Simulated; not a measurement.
# Molecular dynamics, with input and output: TiH3O3F (part 1 of 2)

TiH3O3F, SMILES [OH][Ti]([OH])([OH])[F], computed with RKS revPBE/6-31G*.

The geometry comes from this level: PBE0-D4/def2-TZVP. Figures and captions count atoms from 1; the log counts them from 0 in places.

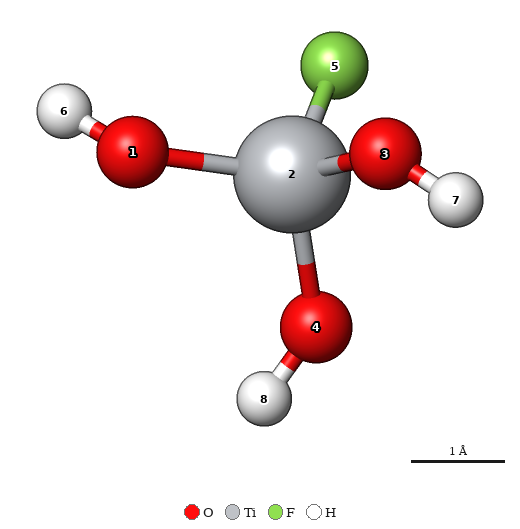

**Figure 1.** The structure as given in the input (ball-and-stick view, seen at a tilt; atoms are numbered from 1 in the order of the input). Sticks mark near contacts. Bond lengths as drawn: F–Ti 1.77 Å, H–O 0.96 Å and O–Ti 1.79 Å.

## Input file
```yaml
crystal:
  periodic: [false, false, false]
  atoms:
    - {symbol: O, position_ang: [-1.050692, 1.092064, 0.726907]}
    - {symbol: Ti, position_ang: [0.157042, 0.169850, -0.215297]}
    - {symbol: O, position_ang: [1.652967, 0.019133, 0.761250]}
    - {symbol: O, position_ang: [-0.462689, -1.459931, -0.611926]}
    - {symbol: F, position_ang: [0.491831, 1.019329, -1.729645]}
    - {symbol: H, position_ang: [-1.681859, 1.776027, 0.500603]}
    - {symbol: H, position_ang: [2.239036, -0.728357, 0.887705]}
    - {symbol: H, position_ang: [-1.253436, -1.945115, -0.375297]}
basis:
  gaussian: {orbitals: "6-31G*"}
hamiltonian: {xc: {name: revPBE}}
md: {timestep: 2 fs, n_steps: 50, ensemble: nvt_nose_hoover, temperature: 700, initial_velocities: maxwell_boltzmann, seed: 174}
```

Hardware: 4 threads of Arm Neoverse V2, 23 GiB of memory available, shared host.

Launch command:
```bash
dft run in.yaml --threads 4 --pin off --events-out ev --progress --plain --max-ram 10444MiB
```

## The program's output
```
Functional definition: revPBE
  name "revPBE"
  cite "Zhang & Yang, Phys. Rev. Lett. 80, 890 (1998) doi:10.1103/PhysRevLett.80.890"
  cite "Perdew, Burke & Ernzerhof, Phys. Rev. Lett. 77, 3865 (1996) doi:10.1103/PhysRevLett.77.3865"
  parameter kappa = 1.245
  parameter beta = 0.06672455060314922
  exchange = pbe_x(kappa = kappa, mu = beta*pi^2/3)
  correlation = pbe_c(beta = beta)
1079 factors; their error is unknown
mean field evaluation 1: about -32000.9722 eV, gradient 1.1e2 eV
mean field evaluation 2: about -31459.2269 eV, gradient 5.1e2 eV
mean field evaluation 4: about -32014.6042 eV, gradient 6.0e1 eV
mean field evaluation 8: about -32021.0537 eV, gradient 9.5e-1 eV
mean field evaluation 16: about -32021.0064 eV, gradient 2.6e-3 eV
mean field -32021.00637777 eV, -1176.7502797654 hartree, gradient 3.1e-5 eV, S^2 0.000000; 0 other end points of the search recorded, 0 dependent functions left out
the calculation of the forces begins
reference -32021.00648113 eV, -1176.7502835639 hartree; 29, 29 occupied and 73, 73 virtual orbitals, 1079 factors
md step     0: t =     0.00 fs  T =   700.0 K  F+E_penalty+E_count = -32021.00637777 eV  E_kin = 0.542892 eV  conserved = -32020.46348578 eV  (30 SCF iters)
these checks for a lower state are left out or cut short: starts, cluster_reference, orbital_swaps, neighbouring_geometries, increment
1079 factors; their error is unknown
mean field -32020.76704800 eV, -1176.7414845584 hartree, gradient 5.8e-6 eV, S^2 0.000000; 0 other end points of the search recorded, 0 dependent functions left out
the calculation of the forces begins
reference -32020.76715105 eV, -1176.7414883455 hartree; 29, 29 occupied and 73, 73 virtual orbitals, 1079 factors
md step     1: t =     2.00 fs  T =   548.6 K  F+E_penalty+E_count = -32020.76704800 eV  E_kin = 0.425486 eV  conserved = -32020.34157140 eV  (32 SCF iters)
[... from here on the SCF iterations and repeated set-up lines of each step are left out, up to the last step ...]
md step     2: t =     4.00 fs  T =   630.8 K  F+E_penalty+E_count = -32020.86315233 eV  E_kin = 0.489261 eV  conserved = -32020.37397488 eV  (31 SCF iters)
md step     3: t =     6.00 fs  T =   543.7 K  F+E_penalty+E_count = -32020.82457507 eV  E_kin = 0.421655 eV  conserved = -32020.40312358 eV  (32 SCF iters)
md step     4: t =     8.00 fs  T =   519.8 K  F+E_penalty+E_count = -32020.85960530 eV  E_kin = 0.403134 eV  conserved = -32020.45685340 eV  (32 SCF iters)
md step     5: t =    10.00 fs  T =   412.9 K  F+E_penalty+E_count = -32020.69720159 eV  E_kin = 0.320193 eV  conserved = -32020.37762490 eV  (32 SCF iters)
md step     6: t =    12.00 fs  T =   335.8 K  F+E_penalty+E_count = -32020.63735517 eV  E_kin = 0.260429 eV  conserved = -32020.37782327 eV  (32 SCF iters)
md step     7: t =    14.00 fs  T =   380.2 K  F+E_penalty+E_count = -32020.74280529 eV  E_kin = 0.294872 eV  conserved = -32020.44921594 eV  (34 SCF iters)
md step     8: t =    16.00 fs  T =   289.1 K  F+E_penalty+E_count = -32020.53900367 eV  E_kin = 0.224203 eV  conserved = -32020.31653843 eV  (33 SCF iters)
md step     9: t =    18.00 fs  T =   417.1 K  F+E_penalty+E_count = -32020.62162716 eV  E_kin = 0.323512 eV  conserved = -32020.30046436 eV  (32 SCF iters)
md step    10: t =    20.00 fs  T =   259.6 K  F+E_penalty+E_count = -32020.46438323 eV  E_kin = 0.201350 eV  conserved = -32020.26605492 eV  (32 SCF iters)
md step    11: t =    22.00 fs  T =   522.0 K  F+E_penalty+E_count = -32020.75758975 eV  E_kin = 0.404818 eV  conserved = -32020.35672460 eV  (33 SCF iters)
md step    12: t =    24.00 fs  T =   330.5 K  F+E_penalty+E_count = -32020.37345594 eV  E_kin = 0.256337 eV  conserved = -32020.12216505 eV  (33 SCF iters)
md step    13: t =    26.00 fs  T =   635.3 K  F+E_penalty+E_count = -32020.69882296 eV  E_kin = 0.492691 eV  conserved = -32020.21256852 eV  (32 SCF iters)
md step    14: t =    28.00 fs  T =   318.1 K  F+E_penalty+E_count = -32020.38642079 eV  E_kin = 0.246698 eV  conserved = -32020.14758325 eV  (32 SCF iters)
md step    15: t =    30.00 fs  T =   627.8 K  F+E_penalty+E_count = -32020.71168927 eV  E_kin = 0.486890 eV  conserved = -32020.23422410 eV  (33 SCF iters)
md step    16: t =    32.00 fs  T =   297.7 K  F+E_penalty+E_count = -32020.28969476 eV  E_kin = 0.230900 eV  conserved = -32020.06980479 eV  (38 SCF iters)
md step    17: t =    34.00 fs  T =   523.5 K  F+E_penalty+E_count = -32020.68783889 eV  E_kin = 0.406032 eV  conserved = -32020.29436909 eV  (32 SCF iters)
md step    18: t =    36.00 fs  T =   180.7 K  F+E_penalty+E_count = -32020.33274009 eV  E_kin = 0.140116 eV  conserved = -32020.20658353 eV  (31 SCF iters)
md step    19: t =    38.00 fs  T =   460.0 K  F+E_penalty+E_count = -32020.63086462 eV  E_kin = 0.356728 eV  conserved = -32020.28952641 eV  (32 SCF iters)
md step    20: t =    40.00 fs  T =   229.2 K  F+E_penalty+E_count = -32020.30281439 eV  E_kin = 0.177766 eV  conserved = -32020.14205753 eV  (38 SCF iters)
md step    21: t =    42.00 fs  T =   484.1 K  F+E_penalty+E_count = -32020.73173354 eV  E_kin = 0.375434 eV  conserved = -32020.37514828 eV  (32 SCF iters)
md step    22: t =    44.00 fs  T =   262.9 K  F+E_penalty+E_count = -32020.46547944 eV  E_kin = 0.203908 eV  conserved = -32020.28243319 eV  (31 SCF iters)
md step    23: t =    46.00 fs  T =   557.9 K  F+E_penalty+E_count = -32020.77928593 eV  E_kin = 0.432691 eV  conserved = -32020.36984187 eV  (32 SCF iters)
md step    24: t =    48.00 fs  T =   364.0 K  F+E_penalty+E_count = -32020.44503143 eV  E_kin = 0.282335 eV  conserved = -32020.18871102 eV  (33 SCF iters)
md step    25: t =    50.00 fs  T =   598.5 K  F+E_penalty+E_count = -32020.82997316 eV  E_kin = 0.464146 eV  conserved = -32020.39488769 eV  (31 SCF iters)
md step    26: t =    52.00 fs  T =   339.0 K  F+E_penalty+E_count = -32020.53199963 eV  E_kin = 0.262900 eV  conserved = -32020.30120765 eV  (32 SCF iters)
md step    27: t =    54.00 fs  T =   582.4 K  F+E_penalty+E_count = -32020.81707630 eV  E_kin = 0.451668 eV  conserved = -32020.40067292 eV  (32 SCF iters)
md step    28: t =    56.00 fs  T =   322.8 K  F+E_penalty+E_count = -32020.38320148 eV  E_kin = 0.250362 eV  conserved = -32020.17129121 eV  (33 SCF iters)
md step    29: t =    58.00 fs  T =   557.1 K  F+E_penalty+E_count = -32020.74986315 eV  E_kin = 0.432033 eV  conserved = -32020.35954581 eV  (32 SCF iters)
md step    30: t =    60.00 fs  T =   260.4 K  F+E_penalty+E_count = -32020.41922076 eV  E_kin = 0.201962 eV  conserved = -32020.26209389 eV  (33 SCF iters)
md step    31: t =    62.00 fs  T =   553.9 K  F+E_penalty+E_count = -32020.76212250 eV  E_kin = 0.429569 eV  conserved = -32020.38067583 eV  (34 SCF iters)
md step    32: t =    64.00 fs  T =   276.1 K  F+E_penalty+E_count = -32020.25490958 eV  E_kin = 0.214163 eV  conserved = -32020.09231276 eV  (33 SCF iters)
md step    33: t =    66.00 fs  T =   617.0 K  F+E_penalty+E_count = -32020.70138203 eV  E_kin = 0.478514 eV  conserved = -32020.27832934 eV  (33 SCF iters)
md step    34: t =    68.00 fs  T =   297.0 K  F+E_penalty+E_count = -32020.34088824 eV  E_kin = 0.230378 eV  conserved = -32020.17004392 eV  (33 SCF iters)
md step    35: t =    70.00 fs  T =   703.5 K  F+E_penalty+E_count = -32020.79255741 eV  E_kin = 0.545603 eV  conserved = -32020.31114114 eV  (33 SCF iters)
md step    36: t =    72.00 fs  T =   368.2 K  F+E_penalty+E_count = -32020.17057304 eV  E_kin = 0.285545 eV  conserved = -32019.95427198 eV  (36 SCF iters)
md step    37: t =    74.00 fs  T =   824.7 K  F+E_penalty+E_count = -32020.71896850 eV  E_kin = 0.639571 eV  conserved = -32020.15445207 eV  (32 SCF iters)
md step    38: t =    76.00 fs  T =   392.1 K  F+E_penalty+E_count = -32020.24932824 eV  E_kin = 0.304110 eV  conserved = -32020.02623658 eV  (32 SCF iters)
md step    39: t =    78.00 fs  T =   898.6 K  F+E_penalty+E_count = -32020.79921769 eV  E_kin = 0.696915 eV  conserved = -32020.18981119 eV  (33 SCF iters)
md step    40: t =    80.00 fs  T =   443.4 K  F+E_penalty+E_count = -32019.98820313 eV  E_kin = 0.343871 eV  conserved = -32019.73859645 eV  (37 SCF iters)
md step    41: t =    82.00 fs  T =  1056.4 K  F+E_penalty+E_count = -32020.61888000 eV  E_kin = 0.819303 eV  conserved = -32019.90152366 eV  (37 SCF iters)
md step    42: t =    84.00 fs  T =   391.3 K  F+E_penalty+E_count = -32019.94484234 eV  E_kin = 0.303505 eV  conserved = -32019.75064260 eV  (31 SCF iters)
md step    43: t =    86.00 fs  T =  1077.1 K  F+E_penalty+E_count = -32020.62056597 eV  E_kin = 0.835374 eV  conserved = -32019.90209064 eV  (32 SCF iters)
md step    44: t =    88.00 fs  T =   397.2 K  F+E_penalty+E_count = -32019.77915923 eV  E_kin = 0.308014 eV  conserved = -32019.59560115 eV  (37 SCF iters)
md step    45: t =    90.00 fs  T =  1049.7 K  F+E_penalty+E_count = -32020.57884546 eV  E_kin = 0.814113 eV  conserved = -32019.89672641 eV  (37 SCF iters)
md step    46: t =    92.00 fs  T =   281.1 K  F+E_penalty+E_count = -32019.80851838 eV  E_kin = 0.218021 eV  conserved = -32019.72937689 eV  (33 SCF iters)
md step    47: t =    94.00 fs  T =   866.0 K  F+E_penalty+E_count = -32020.36506360 eV  E_kin = 0.671634 eV  conserved = -32019.83840510 eV  (32 SCF iters)
md step    48: t =    96.00 fs  T =   452.2 K  F+E_penalty+E_count = -32020.15960081 eV  E_kin = 0.350719 eV  conserved = -32019.96087886 eV  (37 SCF iters)
md step    49: t =    98.00 fs  T =   660.2 K  F+E_penalty+E_count = -32020.68263634 eV  E_kin = 0.512046 eV  conserved = -32020.32862694 eV  (32 SCF iters)
these checks for a lower state are left out or cut short: starts, cluster_reference, orbital_swaps, neighbouring_geometries, increment
1079 factors; their error is unknown
mean field -32020.34958667 eV, -1176.7261431378 hartree, gradient 2.4e-5 eV, S^2 0.000000; 0 other end points of the search recorded, 0 dependent functions left out
the calculation of the forces begins
reference -32020.34968960 eV, -1176.7261469202 hartree; 29, 29 occupied and 73, 73 virtual orbitals, 1079 factors
1079 factors; their error is unknown
mean field -32020.34958667 eV, -1176.7261431378 hartree, gradient 2.4e-5 eV, S^2 0.000000; 1 other end points of the search recorded, 0 dependent functions left out
the calculation of the forces begins
reference -32020.34968960 eV, -1176.7261469202 hartree; 29, 29 occupied and 73, 73 virtual orbitals, 1079 factors
md step    50: t =   100.00 fs  T =   518.6 K  F+E_penalty+E_count = -32020.34958667 eV  E_kin = 0.402226 eV  conserved = -32020.11187100 eV  (31 SCF iters)
```
